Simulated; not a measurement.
# InH₃+ (doublet): correlated methods under varied settings

What do other methods and options give for InH₃+ (doublet) at this geometry, and how long do they take?

The runs use an electronic-structure code, Gaussian basis; the settings change from run to run.

25 further runs of the same task are left out: 6 for a known fault of the program, 7 that didn't finish, 12 set aside as unsound or not needed.

## (1) What is computed

The geometry is a PBE0/def2-TZVP stationary point (not a proven minimum) of the parent state, kept for this charge and spin. No spin-orbit coupling is included. Elements past krypton take def2 core potentials.

4 atoms, charge 1, spin multiplicity 2.

Atoms are counted from 1 here; the program's logs count them from 0.

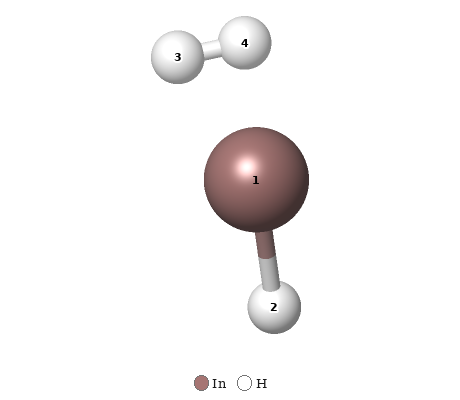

The geometry (indium brown, hydrogen white); atoms are numbered from 1 in the order of the file.

## (2) CCSDT on UHF/def2-SVP

File in.yaml:

```yaml
crystal:
  periodic: [false, false, false]
  atoms:
    - {symbol: In, position_ang: [0.000000, 0.017034, -0.038458]}
    - {symbol: H, position_ang: [0.000000, -1.726316, -0.276632]}
    - {symbol: H, position_ang: [0.384545, -0.107040, 2.328746]}
    - {symbol: H, position_ang: [-0.384545, -0.107040, 2.328746]}
basis:
  gaussian: {orbitals: def2-SVP}
total_charge: 1
magnetization: {spin_polarized: true, initial_magnetization: 1}
correlation: {method: ccsdt, electrons: outside_noble_gas}
```

Command:

```sh
> dft run in.yaml --threads 1 --pin off --events-out ev --progress --plain --max-ram 2393MiB
```

Output (excerpt; [...] marks lines left out):

```text
Functional definition: HF
  name "HF"
  cite "Fock, Z. Phys. 61, 126 (1930) doi:10.1007/BF01340294"
  parent pbe
[...]
873 factors; integrals over basis functions are off by at most 2.3e-7 eV
[...]
mean field -5187.57862100 eV, -190.6399980547 hartree, gradient 4.2e-6 eV, S^2 0.787636; 0 other end points of the search recorded, 0 dependent functions left out
9 core orbitals not correlated: weight in the atoms' cores, before any rotation towards them, 0.996 or more for the frozen orbitals, at most 0.004 for the correlated occupied ones
reference -5187.57862100 eV, -190.6399980547 hartree; 3, 2 occupied and 29, 30 virtual orbitals, 873 factors
second order -1.44988795 eV of doubles, -0.00000000 eV of singles
cycle   1  -1.79942019 eV  change   -3.5e-1 eV  update   5.4e-2
[...]
cycle  13  -2.01986939 eV  change    3.4e-7 eV  update   3.0e-7
Total energy: -5189.59849039 eV, -190.7142268857 hartree
```

Run time: 4.5 s. Hardware: 1 thread of Intel Xeon at 2.50GHz, shared host.

From the report: ⟨S²⟩ of the determinant 0.788 (pure doublet: 0.75); correlation -2.0199 eV; T1 0.017; largest double amplitude 0.07.

## (3) BCCD(T) on UHF/def2-SVPD

Changes to in.yaml since step 2:

```diff
@@ -8,5 +8,5 @@
 basis:
-  gaussian: {orbitals: def2-SVP}
+  gaussian: {orbitals: def2-SVPD}
 total_charge: 1
 magnetization: {spin_polarized: true, initial_magnetization: 1}
-correlation: {method: ccsdt, electrons: outside_noble_gas}
+correlation: {method: bccd_t, electrons: outside_noble_gas}
```

The command is unchanged.

Output (excerpt; [...] marks lines left out):

```text
Functional definition: HF
  name "HF"
  cite "Fock, Z. Phys. 61, 126 (1930) doi:10.1007/BF01340294"
  parent pbe
[...]
665 factors; integrals over basis functions are off by at most 2.7e-4 eV
[...]
mean field -5187.59564489 eV, -190.6406236710 hartree, gradient 2.2e-6 eV, S^2 0.787841; 0 other end points of the search recorded, 0 dependent functions left out
9 core orbitals not correlated: weight in the atoms' cores, before any rotation towards them, 0.996 or more for the frozen orbitals, at most 0.004 for the correlated occupied ones
reference -5187.59564489 eV, -190.6406236710 hartree; 3, 2 occupied and 44, 45 virtual orbitals, 665 factors
second order -1.50183249 eV of doubles, -0.00000000 eV of singles
cycle   1  -1.86708605 eV  change   -3.7e-1 eV  update   5.3e-2
[...]
cycle  11  -2.05999567 eV  change    9.2e-8 eV  update   1.9e-6
perturbative correction -0.01933312 eV, -0.0007104791 hartree
Total energy: -5189.67497368 eV, -190.7170375947 hartree
```

Run time: 3.6 s. Hardware: 1 thread of Intel Xeon at 2.50GHz, shared host.

From the report: ⟨S²⟩ of the determinant 0.788 (pure doublet: 0.75); correlation -2.0793 eV; largest double amplitude 0.05.

## (4) MP2 on UHF/def2-SVPD

Changes to in.yaml since step 3:

```diff
@@ -11,2 +11,3 @@
 magnetization: {spin_polarized: true, initial_magnetization: 1}
-correlation: {method: bccd_t, electrons: outside_noble_gas}
+correlation: {method: mp2, electrons: valence}
+output: {forces: true}
```

Launched as before.

Output (excerpt; [...] marks lines left out):

```text
Functional definition: HF
  name "HF"
  cite "Fock, Z. Phys. 61, 126 (1930) doi:10.1007/BF01340294"
  parent pbe
[...]
665 factors; integrals over basis functions are off by at most 2.7e-4 eV
[...]
mean field -5187.59564489 eV, -190.6406236710 hartree, gradient 2.2e-6 eV, S^2 0.787841; 0 other end points of the search recorded, 0 dependent functions left out
4 core orbitals not correlated: weight in the atoms' cores, before any rotation towards them, 1.000 or more for the frozen orbitals, at most 0.000 for the correlated occupied ones
reference -5187.59564489 eV, -190.6406236710 hartree; 8, 7 occupied and 44, 45 virtual orbitals, 665 factors
second order -2.23589666 eV of doubles, -0.00000000 eV of singles
[...]
Total energy: -5189.83154155 eV, -190.7227913577 hartree
Atom 0 at     0.000000     0.017034    -0.038458 Å, force    -0.000000    -0.019690    -0.517469 eV/Å
Atom 1 at     0.000000    -1.726316    -0.276632 Å, force     0.000000     0.057718     0.024432 eV/Å
Atom 2 at     0.384545    -0.107040     2.328746 Å, force    -0.317407    -0.019014     0.246519 eV/Å
Atom 3 at    -0.384545    -0.107040     2.328746 Å, force     0.317407    -0.019014     0.246519 eV/Å
Dipole moment:     0.000000     0.054467     0.232177 e Å
```

It took 3.2 s on 1 thread of Intel Xeon at 2.50GHz, shared host.

From the report: ⟨S²⟩ of the determinant 0.788 (pure doublet: 0.75).

## (5) HF/def2-mTZVP

Changes to in.yaml since step 4:

```diff
@@ -8,6 +8,6 @@
 basis:
-  gaussian: {orbitals: def2-SVPD}
+  gaussian: {orbitals: def2-mTZVP}
 total_charge: 1
-magnetization: {spin_polarized: true, initial_magnetization: 1}
-correlation: {method: mp2, electrons: valence}
-output: {forces: true}
+magnetization: {spin_polarized: false, initial_magnetization: 1}
+hamiltonian: {xc: hf}
+output: {forces: true, orbitals: {seedname: orbitals}}
```

Same command.

Output (excerpt; [...] marks lines left out):

```text
Functional definition: HF
  name "HF"
  cite "Fock, Z. Phys. 61, 126 (1930) doi:10.1007/BF01340294"
  parent pbe
[...]
546 factors; integrals over basis functions are off by at most 1.4e-3 eV
[...]
mean field -5187.36547909 eV, -190.6321652338 hartree, gradient 1.4e-5 eV, S^2 0.750000; 0 other end points of the search recorded, 0 dependent functions left out
[...]
reference -5187.36547909 eV, -190.6321652338 hartree; 12, 11 occupied and 33, 34 virtual orbitals, 546 factors
Total energy: -5187.36547909 eV, -190.6321652338 hartree
Atom 0 at     0.000000     0.017034    -0.038458 Å, force     0.000000    -0.354308    -0.688141 eV/Å
Atom 1 at     0.000000    -1.726316    -0.276632 Å, force    -0.000000     0.393757     0.062860 eV/Å
Atom 2 at     0.384545    -0.107040     2.328746 Å, force    -1.053892    -0.019725     0.312640 eV/Å
Atom 3 at    -0.384545    -0.107040     2.328746 Å, force     1.053892    -0.019725     0.312640 eV/Å
Dipole moment:     0.000000     0.109201     0.212231 e Å
```

Wall time 1.3 s (1 thread of Intel Xeon at 2.50GHz, shared host).

## (6) CASSCF(3,5)/def2-SVP

Changes to in.yaml since step 5:

```diff
@@ -8,6 +8,7 @@
 basis:
-  gaussian: {orbitals: def2-mTZVP}
+  gaussian: {orbitals: def2-SVP}
 total_charge: 1
 magnetization: {spin_polarized: false, initial_magnetization: 1}
-hamiltonian: {xc: hf}
-output: {forces: true, orbitals: {seedname: orbitals}}
+correlation: {active_space: {window: {electrons: 3, orbitals: 5}}}
+scf: {lower_state_search: off}
+output: {forces: true}
```

The command is unchanged.

Output (excerpt; [...] marks lines left out):

```text
Functional definition: HF
  name "HF"
  cite "Fock, Z. Phys. 61, 126 (1930) doi:10.1007/BF01340294"
  parent pbe
[...]
494 factors; integrals over basis functions are off by at most 5.5e-4 eV
[...]
mean field -5187.41588739 eV, -190.6340177049 hartree, gradient 1.7e-6 eV, S^2 0.750000; 0 other end points of the search recorded, 0 dependent functions left out
reference -5187.41588739 eV, -190.6340177049 hartree; 12, 11 occupied and 29, 30 virtual orbitals, 494 factors
state -5188.23469261 eV, -190.6641082417 hartree
[...]
Total energy: -5188.23469261 eV, -190.6641082417 hartree
Atom 0 at     0.000000     0.017034    -0.038458 Å, force     0.000000     0.650237    -0.597191 eV/Å
Atom 1 at     0.000000    -1.726316    -0.276632 Å, force    -0.000000    -0.608473    -0.074203 eV/Å
Atom 2 at     0.384545    -0.107040     2.328746 Å, force    -0.729012    -0.020882     0.335697 eV/Å
Atom 3 at    -0.384545    -0.107040     2.328746 Å, force     0.729012    -0.020882     0.335697 eV/Å
Dipole moment:    -0.000000     0.017632     0.223047 e Å
Checks for a lower state left out: stability, starts, cluster_reference, orbital_swaps, neighbouring_geometries, increment
```

Wall time 1.4 s (1 thread of Intel Xeon at 2.50GHz, shared host).

From the report: 50 determinants; active occupations 1.94, 0.99, 0.04, 0.02, 0.01.

## (7) CISD/def2-SVP

Changes to in.yaml since step 6:

```diff
@@ -11,4 +11,3 @@
 magnetization: {spin_polarized: false, initial_magnetization: 1}
-correlation: {active_space: {window: {electrons: 3, orbitals: 5}}}
+correlation: {active_space: {ras: {orbitals: [2, 1, 29], electrons: 5, max_holes: 2, max_particles: 2}, fixed_orbitals: true}}
 scf: {lower_state_search: off}
-output: {forces: true}
```

Launched as before.

Output:

```text
Functional definition: HF
  name "HF"
  cite "Fock, Z. Phys. 61, 126 (1930) doi:10.1007/BF01340294"
  parent pbe
  exchange = exact_x
  correlation = 0
these checks for a lower state are left out or cut short: stability, starts, cluster_reference, orbital_swaps, neighbouring_geometries, increment
494 factors; integrals over basis functions are off by at most 5.5e-4 eV
mean field evaluation 1: about -5186.9897 eV, gradient 6.0e0 eV
mean field evaluation 2: about -5186.9934 eV, gradient 6.0e0 eV
mean field evaluation 4: about -5187.3769 eV, gradient 9.9e-1 eV
mean field evaluation 8: about -5187.4159 eV, gradient 1.3e-2 eV
mean field -5187.41588739 eV, -190.6340177049 hartree, gradient 1.7e-6 eV, S^2 0.750000; 0 other end points of the search recorded, 0 dependent functions left out
reference -5187.41588739 eV, -190.6340177049 hartree; 12, 11 occupied and 29, 30 virtual orbitals, 494 factors
state -5189.48280293 eV, -190.7099754500 hartree
Total energy: -5189.48280293 eV, -190.7099754500 hartree
Checks for a lower state left out: stability, starts, cluster_reference, orbital_swaps, neighbouring_geometries, increment
```

Run time: 1.2 s. Hardware: 1 thread of Intel Xeon at 2.50GHz, shared host.

From the report: 4,998 determinants.

(Part 1 of 2 ends here.)
